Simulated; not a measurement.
# AlPO4 (I-4): what size, symmetry and threads cost in G0W0, part 2 of 2

Aim: time one G0W0 calculation on AlPO4 (I-4) in larger cells, without symmetry and on fewer threads.

G0W0 on LDA, plane waves, PAW. Known limits of the many-body steps: not at the basis limit.

So far. Step 7 (8 threads, 4×4×4 mesh): Against the run with 4×4×4 mesh, 98 empty bands, screening to 60 eV, the gap moves by +0.000 eV. Step 8 (12 atoms (2×1×1 cells), 2×4×4 mesh): The gap on the mesh goes from 5.64 eV to 8.62 eV, a correction of +2.98 eV. Between the two edge states, bare exchange in place of the xc potential would open the gap by 10.29 eV, and correlation takes back 7.30 eV.

## 9. 24 atoms (2×2×1 cells), 2×2×4 mesh

Input file input.yaml:

```yaml
crystal:
  lattice:
    - [-5.0207123082, 5.0207123082, 7.3781615666]
    - [5.0207123082, -5.0207123082, 7.3781615666]
    - [2.5103561541, 2.5103561541, -3.6890807833]
  atoms:
    - { symbol: Al, position: [0.0, 0.0, 0.0] }
    - { symbol: P, position: [0.375, 0.125, 0.5] }
    - { symbol: O, position: [0.480989315, 0.29905587, 0.82492434] }
    - { symbol: O, position: [0.431472855, 0.019010685, 0.63613311] }
    - { symbol: O, position: [0.3865937, 0.068527145, 0.17507566] }
    - { symbol: O, position: [0.20094413, 0.1134063, 0.36386689] }
    - { symbol: Al, position: [0.0, 0.5, 0.0] }
    - { symbol: P, position: [0.375, 0.625, 0.5] }
    - { symbol: O, position: [0.480989315, 0.79905587, 0.82492434] }
    - { symbol: O, position: [0.431472855, 0.519010685, 0.63613311] }
    - { symbol: O, position: [0.3865937, 0.568527145, 0.17507566] }
    - { symbol: O, position: [0.20094413, 0.6134063, 0.36386689] }
    - { symbol: Al, position: [0.5, 0.0, 0.0] }
    - { symbol: P, position: [0.875, 0.125, 0.5] }
    - { symbol: O, position: [0.980989315, 0.29905587, 0.82492434] }
    - { symbol: O, position: [0.931472855, 0.019010685, 0.63613311] }
    - { symbol: O, position: [0.8865937, 0.068527145, 0.17507566] }
    - { symbol: O, position: [0.70094413, 0.1134063, 0.36386689] }
    - { symbol: Al, position: [0.5, 0.5, 0.0] }
    - { symbol: P, position: [0.875, 0.625, 0.5] }
    - { symbol: O, position: [0.980989315, 0.79905587, 0.82492434] }
    - { symbol: O, position: [0.931472855, 0.519010685, 0.63613311] }
    - { symbol: O, position: [0.8865937, 0.568527145, 0.17507566] }
    - { symbol: O, position: [0.70094413, 0.6134063, 0.36386689] }
kpoints:
  mp_grid: { grid: [2, 2, 4] }
hamiltonian:
  xc: lda
scf:
  occupations: { method: fixed }
gw:
  n_empty_bands: 392
  ecut_chi: 60.0
  qp_bands: [v1, c1]
  qp_kpoints: band_edges
  screening: { model: contour_deformation }
```

On the command line:

```sh
$ dft run input.yaml --threads 16 --pin off --max-ram 36864MiB --backend cpu --events-out ev --progress --plain --runs-dir out
```

Numbers of over 12 decimals in the logs are rounded to 6 here.

The program printed:

```text
[...]
Crystal: 24 atoms, lattice volume = 371.971 Å³
Basis set: ecut = 420 eV, 7313 PW (Γ)
Bands: 88, of which v1, the nominal top of the filled ones, is band 64 counted from 1 (63 counted from 0)
Symmetry: 4 space group operations
[...]
k-points: 12 of 16 (time reversal used)
[...]
3    65      6.6348    -6.3491    -2.9856   -10.9565  0.8772     8.2717     8.2566  root
[...]
10    64      0.0290   -26.3667     4.3165   -20.5551  0.8144    -1.4858    -1.4662  root
    10    65      6.8560    -6.3194    -2.9520   -10.9052  0.8765     8.5052     8.4898  root
    11    64      0.0173   -26.5160     4.3317   -20.6955  0.8142    -1.4908    -1.4714  root
    11    65      7.7041    -6.5671    -3.0622   -11.3989  0.8725     9.4931     9.4737  root
[key lines of the parts left out:]
SCF converged after 8 iterations
Free energy (F): -13863.523250 eV
Fermi energy:    0.169722 eV
```

The job ended after 2.5 min (16 threads of Arm Neoverse V2, shared host; peak memory 11 GiB).

This step gave:

```
bands summed                                 : 456
RPA ε∞ on this mesh (eigenvalues)            : 2.103, 2.103, 2.113
plane waves in the screening matrix          : 405
G0W0 gap on the mesh                         : 8.616 eV
k of the valence top                         : 0, 0, 0
k of the conduction bottom                   : 0, 0, 0
starting gap on the mesh                     : 5.636 eV
least direct G0W0 gap on the computed points : 8.616 eV
```

The gap on the mesh goes from 5.64 eV to 8.62 eV, a correction of +2.98 eV. Between the two edge states, bare exchange in place of the xc potential would open the gap by 10.29 eV, and correlation takes back 7.30 eV.

## 10. 48 atoms (2×2×2 cells), 2×2×2 mesh

Input file input.yaml:

```yaml
crystal:
  lattice:
    - [-5.0207123082, 5.0207123082, 7.3781615666]
    - [5.0207123082, -5.0207123082, 7.3781615666]
    - [5.0207123082, 5.0207123082, -7.3781615666]
  atoms:
    - { symbol: Al, position: [0.0, 0.0, 0.0] }
    - { symbol: P, position: [0.375, 0.125, 0.25] }
    - { symbol: O, position: [0.480989315, 0.29905587, 0.41246217] }
    - { symbol: O, position: [0.431472855, 0.019010685, 0.318066555] }
    - { symbol: O, position: [0.3865937, 0.068527145, 0.08753783] }
    - { symbol: O, position: [0.20094413, 0.1134063, 0.181933445] }
    - { symbol: Al, position: [0.0, 0.0, 0.5] }
    - { symbol: P, position: [0.375, 0.125, 0.75] }
    - { symbol: O, position: [0.480989315, 0.29905587, 0.91246217] }
    - { symbol: O, position: [0.431472855, 0.019010685, 0.818066555] }
    - { symbol: O, position: [0.3865937, 0.068527145, 0.58753783] }
    - { symbol: O, position: [0.20094413, 0.1134063, 0.681933445] }
    - { symbol: Al, position: [0.0, 0.5, 0.0] }
    - { symbol: P, position: [0.375, 0.625, 0.25] }
    - { symbol: O, position: [0.480989315, 0.79905587, 0.41246217] }
    - { symbol: O, position: [0.431472855, 0.519010685, 0.318066555] }
    - { symbol: O, position: [0.3865937, 0.568527145, 0.08753783] }
    - { symbol: O, position: [0.20094413, 0.6134063, 0.181933445] }
    - { symbol: Al, position: [0.0, 0.5, 0.5] }
    - { symbol: P, position: [0.375, 0.625, 0.75] }
    - { symbol: O, position: [0.480989315, 0.79905587, 0.91246217] }
    - { symbol: O, position: [0.431472855, 0.519010685, 0.818066555] }
    - { symbol: O, position: [0.3865937, 0.568527145, 0.58753783] }
    - { symbol: O, position: [0.20094413, 0.6134063, 0.681933445] }
    - { symbol: Al, position: [0.5, 0.0, 0.0] }
    - { symbol: P, position: [0.875, 0.125, 0.25] }
    - { symbol: O, position: [0.980989315, 0.29905587, 0.41246217] }
    - { symbol: O, position: [0.931472855, 0.019010685, 0.318066555] }
    - { symbol: O, position: [0.8865937, 0.068527145, 0.08753783] }
    - { symbol: O, position: [0.70094413, 0.1134063, 0.181933445] }
    - { symbol: Al, position: [0.5, 0.0, 0.5] }
    - { symbol: P, position: [0.875, 0.125, 0.75] }
    - { symbol: O, position: [0.980989315, 0.29905587, 0.91246217] }
    - { symbol: O, position: [0.931472855, 0.019010685, 0.818066555] }
    - { symbol: O, position: [0.8865937, 0.068527145, 0.58753783] }
    - { symbol: O, position: [0.70094413, 0.1134063, 0.681933445] }
    - { symbol: Al, position: [0.5, 0.5, 0.0] }
    - { symbol: P, position: [0.875, 0.625, 0.25] }
    - { symbol: O, position: [0.980989315, 0.79905587, 0.41246217] }
    - { symbol: O, position: [0.931472855, 0.519010685, 0.318066555] }
    - { symbol: O, position: [0.8865937, 0.568527145, 0.08753783] }
    - { symbol: O, position: [0.70094413, 0.6134063, 0.181933445] }
    - { symbol: Al, position: [0.5, 0.5, 0.5] }
    - { symbol: P, position: [0.875, 0.625, 0.75] }
    - { symbol: O, position: [0.980989315, 0.79905587, 0.91246217] }
    - { symbol: O, position: [0.931472855, 0.519010685, 0.818066555] }
    - { symbol: O, position: [0.8865937, 0.568527145, 0.58753783] }
    - { symbol: O, position: [0.70094413, 0.6134063, 0.681933445] }
kpoints:
  mp_grid: { grid: [2, 2, 2] }
hamiltonian:
  xc: lda
scf:
  occupations: { method: fixed }
gw:
  n_empty_bands: 784
  ecut_chi: 60.0
  qp_bands: [v1, c1]
  qp_kpoints: band_edges
  screening: { model: contour_deformation }
```

The program printed:

```text
[...]
Crystal: 48 atoms, lattice volume = 743.942 Å³
Basis set: ecut = 420 eV, 14565 PW (Γ)
Bands: 176, of which v1, the nominal top of the filled ones, is band 128 counted from 1 (127 counted from 0)
Symmetry: 32 space group operations
[...]
k-points: 4 of 8
[...]
1   128      0.0516   -26.5154     4.3256   -20.7079  0.8144    -1.4495    -1.4303  root
     1   129      6.9318    -6.4649    -2.9668   -11.0889  0.8757     8.6050     8.5890  root
     2   128      0.0942   -26.4288     4.3090   -20.6325  0.8147    -1.4123    -1.3930  root
     2   129      6.6348    -6.3491    -2.9856   -10.9565  0.8772     8.2717     8.2566  root
     3   128      0.0290   -26.3668     4.3165   -20.5551  0.8144    -1.4858    -1.4662  root
     3   129      6.8560    -6.3194    -2.9520   -10.9052  0.8765     8.5052     8.4898  root
[key lines of the parts left out:]
SCF converged after 7 iterations
Free energy (F): -27727.046501 eV
Fermi energy:    0.169717 eV
```

Wall time 2.7 min (16 threads); peak memory 12 GiB.

Numbers from this step:

```yaml
bands_summed: 912
rpa_eps_infinity_on_this_mesh_eigenvalues: 2.103, 2.103, 2.113
plane_waves_in_the_screening_matrix: 789
g0w0_gap_on_the_mesh: 8.616 eV
k_of_the_valence_top: 0, 0, 0
k_of_the_conduction_bottom: 0, 0, 0
starting_gap_on_the_mesh: 5.636 eV
least_direct_g0w0_gap_on_the_computed_points: 8.616 eV
```

The gap on the mesh goes from 5.64 eV to 8.62 eV, a correction of +2.98 eV. Between the two edge states, bare exchange in place of the xc potential would open the gap by 10.29 eV, and correlation takes back 7.30 eV.

## 11. 96 atoms (4×2×2 cells), 1×2×2 mesh

Input file input.yaml:

```yaml
crystal:
  lattice:
    - [-10.0414246164, 10.0414246164, 14.7563231332]
    - [5.0207123082, -5.0207123082, 7.3781615666]
    - [5.0207123082, 5.0207123082, -7.3781615666]
  atoms:
    - { symbol: Al, position: [0.0, 0.0, 0.0] }
    - { symbol: P, position: [0.1875, 0.125, 0.25] }
    - { symbol: O, position: [0.2404946575, 0.29905587, 0.41246217] }
    - { symbol: O, position: [0.2157364275, 0.019010685, 0.318066555] }
    - { symbol: O, position: [0.19329685, 0.068527145, 0.08753783] }
    - { symbol: O, position: [0.100472065, 0.1134063, 0.181933445] }
    - { symbol: Al, position: [0.0, 0.0, 0.5] }
    - { symbol: P, position: [0.1875, 0.125, 0.75] }
    - { symbol: O, position: [0.2404946575, 0.29905587, 0.91246217] }
    - { symbol: O, position: [0.2157364275, 0.019010685, 0.818066555] }
    - { symbol: O, position: [0.19329685, 0.068527145, 0.58753783] }
    - { symbol: O, position: [0.100472065, 0.1134063, 0.681933445] }
    - { symbol: Al, position: [0.0, 0.5, 0.0] }
    - { symbol: P, position: [0.1875, 0.625, 0.25] }
    - { symbol: O, position: [0.2404946575, 0.79905587, 0.41246217] }
    - { symbol: O, position: [0.2157364275, 0.519010685, 0.318066555] }
    - { symbol: O, position: [0.19329685, 0.568527145, 0.08753783] }
    - { symbol: O, position: [0.100472065, 0.6134063, 0.181933445] }
    - { symbol: Al, position: [0.0, 0.5, 0.5] }
    - { symbol: P, position: [0.1875, 0.625, 0.75] }
    - { symbol: O, position: [0.2404946575, 0.79905587, 0.91246217] }
    - { symbol: O, position: [0.2157364275, 0.519010685, 0.818066555] }
    - { symbol: O, position: [0.19329685, 0.568527145, 0.58753783] }
    - { symbol: O, position: [0.100472065, 0.6134063, 0.681933445] }
    - { symbol: Al, position: [0.25, 0.0, 0.0] }
    - { symbol: P, position: [0.4375, 0.125, 0.25] }
    - { symbol: O, position: [0.4904946575, 0.29905587, 0.41246217] }
    - { symbol: O, position: [0.4657364275, 0.019010685, 0.318066555] }
    - { symbol: O, position: [0.44329685, 0.068527145, 0.08753783] }
    - { symbol: O, position: [0.350472065, 0.1134063, 0.181933445] }
[... 60 atom lines left out ...]
    - { symbol: Al, position: [0.75, 0.5, 0.5] }
    - { symbol: P, position: [0.9375, 0.625, 0.75] }
    - { symbol: O, position: [0.9904946575, 0.79905587, 0.91246217] }
    - { symbol: O, position: [0.9657364275, 0.519010685, 0.818066555] }
    - { symbol: O, position: [0.94329685, 0.568527145, 0.58753783] }
    - { symbol: O, position: [0.850472065, 0.6134063, 0.681933445] }
kpoints:
  mp_grid: { grid: [1, 2, 2] }
hamiltonian:
  xc: lda
scf:
  occupations: { method: fixed }
gw:
  n_empty_bands: 1568
  ecut_chi: 60.0
  qp_bands: [v1, c1]
  qp_kpoints: band_edges
  screening: { model: contour_deformation }
```

The program printed:

```text
[...]
Crystal: 96 atoms, lattice volume = 1487.883 Å³
Basis set: ecut = 420 eV, 29085 PW (Γ)
Bands: 352, of which v1, the nominal top of the filled ones, is band 256 counted from 1 (255 counted from 0)
Symmetry: 16 space group operations
[...]
k-points: 4
[...]
1   257      6.6348    -6.3491    -2.9856   -10.9565  0.8772     8.2716     8.2566  root *
     2   256      0.0942   -26.4287     4.3090   -20.6325  0.8147    -1.4124    -1.3931  root *
     2   257      6.6348    -6.3491    -2.9856   -10.9565  0.8772     8.2716     8.2566  root *
     3   256      0.0942   -26.4288     4.3089   -20.6325  0.8147    -1.4124    -1.3931  root
     3   257      6.6348    -6.3491    -2.9856   -10.9565  0.8772     8.2716     8.2566  root
[key lines of the parts left out:]
SCF converged after 8 iterations
Free energy (F): -55454.093002 eV
Fermi energy:    0.169737 eV
```

Elapsed: 25 min, on 16 threads; peak memory 26 GiB; 5.6 h of CPU time.

This step gave:

* bands summed: 1824
* RPA ε∞ on this mesh (eigenvalues): 2.103, 2.103, 2.113
* plane waves in the screening matrix: 1575
* G0W0 gap on the mesh: 8.616 eV
* k of the valence top: 0, 0, 0
* k of the conduction bottom: 0, 0, 0
* starting gap on the mesh: 5.636 eV
* least direct G0W0 gap on the computed points: 8.616 eV

The gap on the mesh goes from 5.64 eV to 8.62 eV, a correction of +2.98 eV. Between the two edge states, bare exchange in place of the xc potential would open the gap by 10.29 eV, and correlation takes back 7.30 eV.

## 12. The runs together

A supercell on the folded mesh samples the same points as the primitive cell, so the gap should stay. Times are wall times on shared hardware, named with each run.

| run | mesh | irreducible k | bands | screening plane waves | threads | gap (eV) | time | CPU time | host memory (GiB) |
| --- | --- | --- | --- | --- | --- | --- | --- | --- | --- |
| 6 atoms (1×1×1 cells) | 4×4×4 | 14 | 114 | 113 | 16 | 8.616 | 9 s | 99 s | 1.1 |
| no symmetry | 4×4×4 | 36 | 114 | 113 | 16 | 8.616 | 30 s | 5.5 min | 1.4 |
| 1 thread | 4×4×4 | 14 | 114 | 113 | 1 | 8.616 | 72 s | 72 s | 0.36 |
| 2 threads | 4×4×4 | 14 | 114 | 113 | 2 | 8.616 | 38 s | 73 s | 0.42 |
| 4 threads | 4×4×4 | 14 | 114 | 113 | 4 | 8.616 | 22 s | 77 s | 0.55 |
| 8 threads | 4×4×4 | 14 | 114 | 113 | 8 | 8.616 | 14 s | 85 s | 0.79 |
| 12 atoms (2×1×1 cells) | 2×4×4 | 20 | 228 | 209 | 16 | 8.616 | 52 s | 12 min | 4.2 |
| 24 atoms (2×2×1 cells) | 2×2×4 | 12 | 456 | 405 | 16 | 8.616 | 2.5 min | 35 min | 11 |
| 48 atoms (2×2×2 cells) | 2×2×2 | 4 | 912 | 789 | 16 | 8.616 | 2.7 min | 38 min | 12 |
| 96 atoms (4×2×2 cells) | 1×2×2 | 4 | 1824 | 1575 | 16 | 8.616 | 25 min | 5.6 h | 26 |

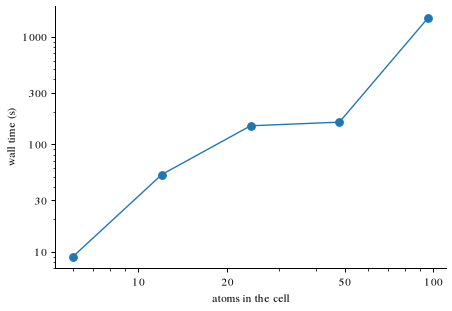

Wall time against the size of the cell.

## 13. What came out

```
6 atoms (1×1×1 cells)  : 9 s, gap 8.62 eV
no symmetry            : 30 s, gap 8.62 eV
1 thread               : 72 s, gap 8.62 eV
2 threads              : 38 s, gap 8.62 eV
4 threads              : 22 s, gap 8.62 eV
8 threads              : 14 s, gap 8.62 eV
12 atoms (2×1×1 cells) : 52 s, gap 8.62 eV
24 atoms (2×2×1 cells) : 2.5 min, gap 8.62 eV
48 atoms (2×2×2 cells) : 2.7 min, gap 8.62 eV
96 atoms (4×2×2 cells) : 25 min, gap 8.62 eV
```

From 6 to 96 atoms the gap stays within 0.000 eV, while the time grows 166-fold. Over the last step it grows as about the power 3.2 of the size; fewer k points offset part of the fourth-power cost of the screening. Without symmetry the mesh holds 36 points in place of 14, the run takes 3.3 times as long and the gap changes by +0.000 eV. Going from 1 to 16 threads speeds the run 8.0-fold, an efficiency of about 50 %. The host was shared, so single times are good to a factor of about two.

[Paths, hosts, dates, memory and timing lines, banners, echoed tables and standing remarks are left out of the program output.]

[Logs are printed without paths, hosts, clocks, repeated set-up lines and the standing remarks that a program may print on its own settings, such as how far it seeks lower states.]

[Runs of the session that timed out or met a known fault of the program may be left out.]

[Cells called generated may have been cut or substituted from an entry of the Crystallography Open Database or the Materials Project.]

[Hosts, paths, dates, database ids (printed as entryN), source tags and the programs' standing remarks are cut or masked in the printed files.]
